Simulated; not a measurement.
## Geometry relaxation of Si₁₅C (part 1 of 2)

System: Si₁₅C (defect cell, 16 atoms in the cell).
Method: DFT PBE, scalar-relativistic, plane waves, PAW, no spin polarisation.

The structure derives from an entry of the Crystallography Open Database. Figures and captions count atoms from 1; the log counts them from 0 in places.

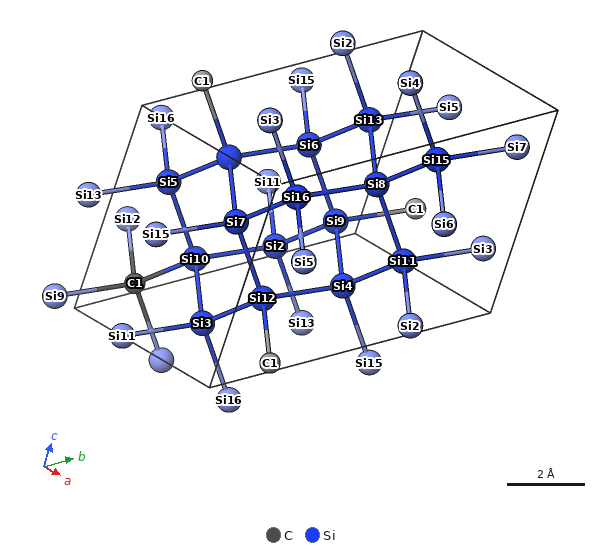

The structure as given in the input (ball-and-stick view of the cell of the calculation, seen slightly off an axis; neighbours outside the cell are drawn fainter; atoms are numbered from 1 in the order of the input). Near neighbours in the crystal (not all of them lie inside the picture): C has 4 Si at 2.37 Å; Si has 4 Si at 2.37 Å; Si has 1 C at 2.37 Å and 3 Si at 2.37 Å.

Input
```yaml
crystal:
  lattice:
    - [0.0, 5.4696766496, -5.4696766496]
    - [5.4696766496, 5.4696766496, 0.0]
    - [5.4696766496, 0.0, -5.4696766496]
  atoms:
    - { symbol: C, position: [0.125, 0.125, 0.125] }
    - { symbol: Si, position: [0.125, 0.625, 0.125] }
    - { symbol: Si, position: [0.625, 0.125, 0.125] }
    - { symbol: Si, position: [0.625, 0.625, 0.125] }
    - { symbol: Si, position: [0.125, 0.125, 0.625] }
    - { symbol: Si, position: [0.125, 0.625, 0.625] }
    - { symbol: Si, position: [0.625, 0.125, 0.625] }
    - { symbol: Si, position: [0.625, 0.625, 0.625] }
    - { symbol: Si, position: [0.25, 0.75, 0.25] }
    - { symbol: Si, position: [0.25, 0.25, 0.25] }
    - { symbol: Si, position: [0.75, 0.75, 0.25] }
    - { symbol: Si, position: [0.75, 0.25, 0.25] }
    - { symbol: Si, position: [0.25, 0.75, 0.75] }
    - { symbol: Si, position: [0.25, 0.25, 0.75] }
    - { symbol: Si, position: [0.75, 0.75, 0.75] }
    - { symbol: Si, position: [0.75, 0.25, 0.75] }
  host:
    lattice:
      - [0.0, 2.7348383248, 2.7348383248]
      - [2.7348383248, 0.0, 2.7348383248]
      - [2.7348383248, 2.7348383248, 0.0]
    atoms:
      - { symbol: Si, position: [0.75, 0.75, 0.75] }
      - { symbol: Si, position: [0.5, 0.5, 0.5] }
basis:
  ecutwfc: 420
  xc_grid: 2
kpoints:
  mp_grid: { grid: [2, 2, 2], shift: [0.0, 0.0, 0.0] }
hamiltonian:
  xc: pbe
scf:
  occupations: { method: gaussian, width: 0.01 }
output:
  forces: true
  stress: false
  eigenvalues: true
  charged_corrections: { defect_position: [0.125, 0.125, 0.125] }
relax:
  adjacent_minimum: "off"
  f_tol: 0.025
  max_steps: 45
```

Run as:
```bash
dft run input.yaml --threads 2 --pin off --max-ram 5120MiB --backend cpu --events-out ev --progress --plain --runs-dir out
```

What the program printed
```
Engine: dft, x86_64-unknown-linux-gnu
Pseudopotentials: kind: paw
Pseudopotential: C, paw, valence charge 4, recommended cutoff 420 eV (normal), C.paw
Pseudopotential: Si, paw, valence charge 4, recommended cutoff 420 eV (normal), Si.paw
Functional definition: PBE
  parameter kappa = 0.804
  parameter beta = 0.06672455060314922
  exchange = pbe_x(kappa = kappa, mu = beta*pi^2/3)
  correlation = pbe_c(beta = beta)
Crystal: 16 atoms, lattice volume = 327.277 Å³
Basis set: ecut = 420 eV, 6375 PW (Γ), exchange–correlation on 108×108×108 points (8 copies of the dense FFT grid, shifted against one another)
Bands: 48, of which v1, the nominal top of the filled ones, is band 32 counted from 1 (31 counted from 0)
Symmetry: 24 space group operations
Space group: F-43m (ITA 216), of the structure as read, at distance tolerance 6.9e-5 Å
k-points: 3 of 8
Non-local potential: C, projectors of the file, l = 0: 2, l = 1: 2, l = 2: 1
Non-local potential: Si, projectors of the file, l = 0: 2, l = 1: 2, l = 2: 2
PAW form: soft (Blöchl's): semilocal exchange-correlation on the pseudo side does not see the compensation charge
PAW one-centre angular grid: C, 110 points (default); XC on 64 Gauss nodes
PAW one-centre angular grid: Si, 110 points (default); XC on 64 Gauss nodes
Initial density: superposition of atomic densities (neutral atoms: chi_scale 0, normalization atom), corrected by the library's trained network
Initial wavefunctions: pseudopotential atomic-orbital guess
Functional: x = pbe(κ = 0.804, μ = 0.2195149727645171), c = pbe(β = 0.06672455060314922)
SCF iter   1: F=—  HF=-9783.244275 eV  |F-HF|=—  |Δ(HF+E_count)|=         —  Δρ=1.58e-3  dr2=2.66e-2  ethr=1.77e-3  ⟨swp⟩=7.7  Hψ=745  notcnv=0  defer=8
preconditioner: auto → Resta (q_TF=auto, 2.079 Å⁻¹)  ε∞=5.4  [insulator: Δε(μ)=0.938 eV  Ē_g=7.795 eV  σ=0.010 eV  W_gap=0.67  n_scr=58 (ndim 8)  ℏωp=16.4 eV  f_vac=0.000  D(μ)=38.57/eV (n_scr^D=536)  ε∞_Penn≈5.4]
SCF iter   2: F=—  HF=-9783.242326 eV  |F-HF|=—  |Δ(HF+E_count)|=   1.95e-3  Δρ=9.01e-4  dr2=7.74e-3  ethr=4.16e-5  ⟨swp⟩=2.7  Hψ=197  notcnv=0  defer=20
SCF iter   3: F=—  HF=-9783.241678 eV  |F-HF|=—  |Δ(HF+E_count)|=   6.48e-4  Δρ=1.98e-4  dr2=1.67e-4  ethr=1.21e-5  ⟨swp⟩=3.0  Hψ=223  notcnv=0  defer=22
SCF iter   4: F=—  HF=-9783.241847 eV  |F-HF|=—  |Δ(HF+E_count)|=   1.69e-4  Δρ=6.66e-5  dr2=2.44e-5  ethr=2.61e-7  ⟨swp⟩=2.0  Hψ=174  notcnv=0  defer=22
iter 5 did not close the SCF: its close was put off for the readings that it lacked (scf_convergence_deferred on its scf_iter line)
SCF iter   5: F=-9783.241878 eV  HF=-9783.241877 eV  |F-HF|=2.65e-7  |Δ(HF+E_count)|=   3.03e-5  Δρ=9.45e-6  dr2=4.79e-7  ethr=3.81e-8  ⟨swp⟩=2.0  Hψ=216  notcnv=0  defer=22
SCF iter   6: F=-9783.241878 eV  HF=-9783.241878 eV  |F-HF|=1.35e-8  |Δ(HF+E_count)|=   4.97e-7  Δρ=2.00e-6  dr2=2.30e-8  ethr=7.48e-10  ⟨swp⟩=16.7  Hψ=701  notcnv=0
SCF 1 converged in 6 iterations: F = -9783.241878 eV  dr2 = 2.30e-8
  greatest PAW one-centre occupation: 0.658 electrons in one spin orbital (limit 2), on the C atom at site 0 (counted from 0), in its partial waves of l = 0
relax step   1: F+E_penalty+E_count = -9783.24187787 eV  Δ(F+E_penalty+E_count) = +0.000e0 eV  max|allowed force component| = 1.198e0 eV/Å  Δτ_max = 0.0000 Å  (6 SCF iters, dr2 threshold 1.56e-5 eV, accepted)
Initial density: handed on by an earlier stage of this run
Initial wavefunctions: those handed on with the density
iter 1 solved again at ethr=7.05e-4 eV; its pass at ethr=3.10e-3 eV (dr2=4.51e-1 eV) is discarded
SCF iter   1: F=—  HF=-9784.346574 eV  |F-HF|=—  |Δ(HF+E_count)|=         —  Δρ=9.61e-3  dr2=4.58e-1  ethr=7.05e-4  ⟨swp⟩=1.0  Hψ=578  notcnv=0  defer=22
preconditioner: auto → Resta (q_TF=auto, 2.079 Å⁻¹)  ε∞=5.4  [insulator: Δε(μ)=0.659 eV  Ē_g=7.798 eV  σ=0.010 eV  W_gap=0.67  n_scr=58 (ndim 8)  ℏωp=16.4 eV  f_vac=0.000  D(μ)=38.57/eV (n_scr^D=536)  ε∞_Penn≈5.4]
SCF iter   2: F=—  HF=-9784.266267 eV  |F-HF|=—  |Δ(HF+E_count)|=   8.03e-2  Δρ=4.26e-3  dr2=1.10e-1  ethr=7.05e-4  ⟨swp⟩=2.7  Hψ=221  notcnv=0  defer=22
SCF iter   3: F=—  HF=-9784.246257 eV  |F-HF|=—  |Δ(HF+E_count)|=   2.00e-2  Δρ=2.39e-3  dr2=2.64e-2  ethr=1.72e-4  ⟨swp⟩=2.7  Hψ=205  notcnv=0  defer=22
SCF iter   4: F=—  HF=-9784.241096 eV  |F-HF|=—  |Δ(HF+E_count)|=   5.16e-3  Δρ=3.74e-4  dr2=8.53e-4  ethr=4.12e-5  ⟨swp⟩=3.0  Hψ=283  notcnv=0  defer=22
SCF iter   5: F=—  HF=-9784.241317 eV  |F-HF|=—  |Δ(HF+E_count)|=   2.22e-4  Δρ=1.30e-4  dr2=7.70e-5  ethr=1.33e-6  ⟨swp⟩=2.0  Hψ=178  notcnv=0  defer=22
SCF iter   6: F=-9784.241382 eV  HF=-9784.241380 eV  |F-HF|=2.03e-6  |Δ(HF+E_count)|=   6.28e-5  Δρ=2.33e-5  dr2=2.56e-6  ethr=1.20e-7  ⟨swp⟩=15.7  Hψ=942  notcnv=0
SCF 2 converged in 6 iterations: F = -9784.241382 eV  dr2 = 2.56e-6
  greatest PAW one-centre occupation: 0.644 electrons in one spin orbital (limit 2), on the C atom at site 0 (counted from 0), in its partial waves of l = 0
relax step   2: F+E_penalty+E_count = -9784.24138186 eV  Δ(F+E_penalty+E_count) = -9.995e-1 eV  max|allowed force component| = 3.621e-1 eV/Å  Δτ_max = 0.1950 Å  (6 SCF iters, dr2 threshold 8.96e-5 eV, accepted)
SCF iter   1: F=—  HF=-9784.317001 eV  |F-HF|=—  |Δ(HF+E_count)|=         —  Δρ=4.11e-3  dr2=1.13e-1  ethr=8.42e-4  ⟨swp⟩=3.0  Hψ=338  notcnv=0  defer=22
preconditioner: auto → Resta (q_TF=auto, 2.079 Å⁻¹)  ε∞=5.4  [insulator: Δε(μ)=0.567 eV  Ē_g=7.788 eV  σ=0.010 eV  W_gap=0.67  n_scr=58 (ndim 8)  ℏωp=16.4 eV  f_vac=0.000  D(μ)=38.57/eV (n_scr^D=536)  ε∞_Penn≈5.4]
SCF iter   2: F=—  HF=-9784.297510 eV  |F-HF|=—  |Δ(HF+E_count)|=   1.95e-2  Δρ=1.50e-3  dr2=7.84e-3  ethr=1.77e-4  ⟨swp⟩=3.0  Hψ=250  notcnv=0  defer=22
SCF iter   3: F=—  HF=-9784.296741 eV  |F-HF|=—  |Δ(HF+E_count)|=   7.69e-4  Δρ=7.15e-4  dr2=1.24e-3  ethr=1.23e-5  ⟨swp⟩=3.0  Hψ=250  notcnv=0  defer=22
SCF iter   4: F=—  HF=-9784.296874 eV  |F-HF|=—  |Δ(HF+E_count)|=   1.33e-4  Δρ=2.35e-4  dr2=1.75e-4  ethr=1.93e-6  ⟨swp⟩=2.0  Hψ=173  notcnv=0  defer=22
SCF iter   5: F=-9784.296926 eV  HF=-9784.296924 eV  |F-HF|=1.50e-6  |Δ(HF+E_count)|=   5.03e-5  Δρ=2.61e-5  dr2=5.23e-6  ethr=1.28e-8  ⟨swp⟩=13.3  Hψ=849  notcnv=0
SCF 3 converged in 5 iterations: F = -9784.296926 eV  dr2 = 5.23e-6
relax step   3: F+E_penalty+E_count = -9784.29692558 eV  Δ(F+E_penalty+E_count) = -5.554e-2 eV  max|allowed force component| = 1.974e-1 eV/Å  Δτ_max = 0.0439 Å  (5 SCF iters, dr2 threshold 8.20e-6 eV, accepted)
SCF iter   1: F=—  HF=-9784.306782 eV  |F-HF|=—  |Δ(HF+E_count)|=         —  Δρ=8.92e-4  dr2=6.39e-3  ethr=1.36e-4  ⟨swp⟩=3.0  Hψ=290  notcnv=0  defer=22
preconditioner: auto → Resta (q_TF=auto, 2.079 Å⁻¹)  ε∞=5.5  [insulator: Δε(μ)=0.518 eV  Ē_g=7.767 eV  σ=0.010 eV  W_gap=0.67  n_scr=58 (ndim 8)  ℏωp=16.4 eV  f_vac=0.000  D(μ)=38.57/eV (n_scr^D=536)  ε∞_Penn≈5.5]
SCF iter   2: F=—  HF=-9784.305761 eV  |F-HF|=—  |Δ(HF+E_count)|=   1.02e-3  Δρ=4.19e-4  dr2=7.36e-4  ethr=9.99e-6  ⟨swp⟩=3.7  Hψ=268  notcnv=0  defer=26
SCF iter   3: F=—  HF=-9784.305601 eV  |F-HF|=—  |Δ(HF+E_count)|=   1.60e-4  Δρ=1.67e-4  dr2=1.39e-4  ethr=1.15e-6  ⟨swp⟩=2.0  Hψ=200  notcnv=0  defer=26
SCF iter   4: F=—  HF=-9784.305584 eV  |F-HF|=—  |Δ(HF+E_count)|=   1.72e-5  Δρ=5.86e-5  dr2=1.95e-5  ethr=2.17e-7  ⟨swp⟩=2.0  Hψ=168  notcnv=0  defer=26
SCF iter   5: F=-9784.305583 eV  HF=-9784.305583 eV  |F-HF|=3.14e-7  |Δ(HF+E_count)|=   1.10e-6  Δρ=1.07e-5  dr2=5.92e-7  ethr=5.57e-9  ⟨swp⟩=13.0  Hψ=755  notcnv=0
SCF 4 converged in 5 iterations: F = -9784.305583 eV  dr2 = 5.92e-7
relax step   4: F+E_penalty+E_count = -9784.30558307 eV  Δ(F+E_penalty+E_count) = -8.657e-3 eV  max|allowed force component| = 1.289e-2 eV/Å  Δτ_max = 0.0154 Å  (5 SCF iters, dr2 threshold 3.56e-6 eV, accepted)
iter 1 solved again at ethr=9.34e-10 eV; its pass at ethr=3.10e-3 eV (dr2=5.98e-7 eV) is discarded
SCF iter   1: F=—  HF=-9784.305597 eV  |F-HF|=—  |Δ(HF+E_count)|=         —  Δρ=1.07e-5  dr2=5.98e-7  ethr=9.34e-10  ⟨swp⟩=1.0  Hψ=360  notcnv=0
preconditioner: auto → Resta (q_TF=auto, 2.079 Å⁻¹)  ε∞=5.5  [insulator: Δε(μ)=0.509 eV  Ē_g=7.767 eV  σ=0.010 eV  W_gap=0.67  n_scr=58 (ndim 8)  ℏωp=16.4 eV  f_vac=0.000  D(μ)=38.57/eV (n_scr^D=536)  ε∞_Penn≈5.5]
SCF iter   2: F=—  HF=-9784.305583 eV  |F-HF|=—  |Δ(HF+E_count)|=   1.37e-5  Δρ=7.12e-6  dr2=2.80e-7  ethr=9.34e-10  ⟨swp⟩=2.0  Hψ=214  notcnv=0
SCF iter   3: F=-9784.305583 eV  HF=-9784.305583 eV  |F-HF|=2.39e-8  |Δ(HF+E_count)|=   2.19e-7  Δρ=2.47e-6  dr2=3.87e-8  ethr=1.56e-10  ⟨swp⟩=3.0  Hψ=488  notcnv=0
SCF 5 converged in 3 iterations: F = -9784.305583 eV  dr2 = 3.87e-8
relax step   5: F+E_penalty+E_count = -9784.30558317 eV  Δ(F+E_penalty+E_count) = -9.077e-8 eV  max|allowed force component| = 1.284e-2 eV/Å  Δτ_max = 0.0000 Å  (3 SCF iters, accepted)
```

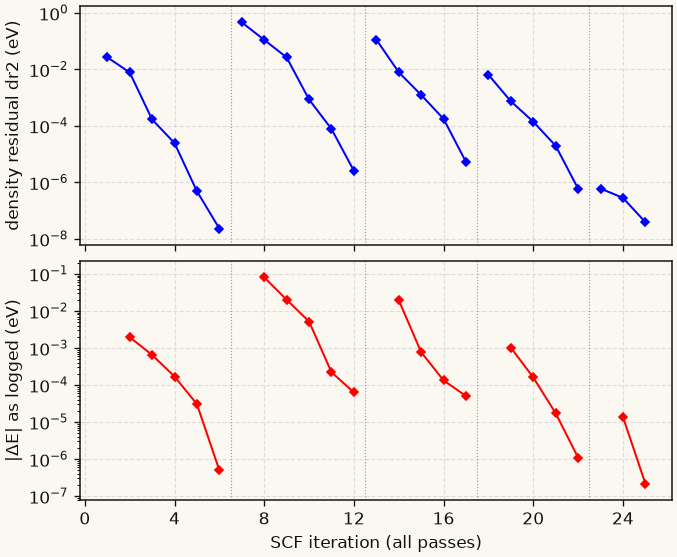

Convergence of the self-consistent field: density residual dr2 and size of the energy change against the SCF iteration. The dotted lines part the SCF passes of the relaxation: geometry steps, rejected trials and re-solves on a re-selected basis. The 5 passes take 3 to 6 iterations each, 25 in all.

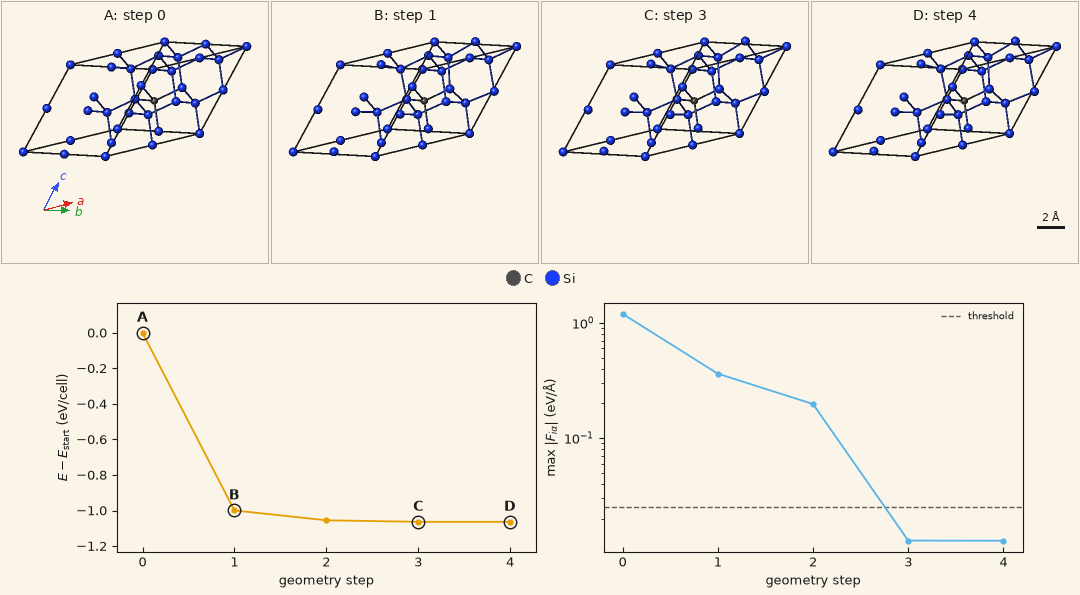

Frames of the relaxation (ball-and-stick view of the cell of the calculation (origin shifted), seen at an oblique angle) above the curves, on which the letters mark them (the first geometry is step 0 here and step 1 in the log).

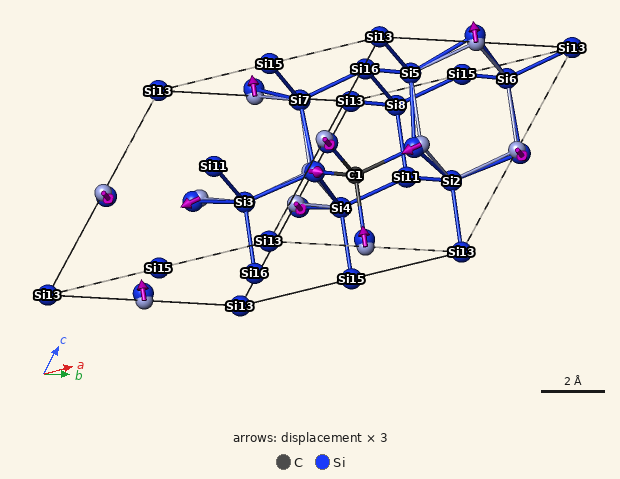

Start (faint) and end (solid) with the displacements as pink arrows, magnified 3 times (ball-and-stick view of the cell of the calculation (origin shifted), seen at an oblique angle). Over 4 geometry steps the energy falls by 1.064 eV per cell of the calculation. The largest force component goes from 1.2 to 0.013 eV/Å. The largest moves, 0.24 Å, are those of Si9, Si10, Si12 and Si14. C stays in place. The cell stays as it was. Among the contacts that change: C1–Si10 2.368 → 2.131 Å, Si2–Si10 2.368 → 2.456 Å, Si8–Si11 2.368 → 2.382 Å. Among the angles that change: Si12–Si7–Si14 109.5° → 120.1°, Si3–Si12–Si4 109.5° → 103.7°, C1–Si12–Si3 109.5° → 114.8°. (Atoms are counted from 1 in the order of the input.)

Run time: the PBE relaxation behind this (16 atoms in its input) took 7.7 s of wall time on 2 threads of AMD EPYC 7R43 (Zen 3), with a peak memory of 0.64 GiB. The machine was shared, so the time is rough. The program was a development build.
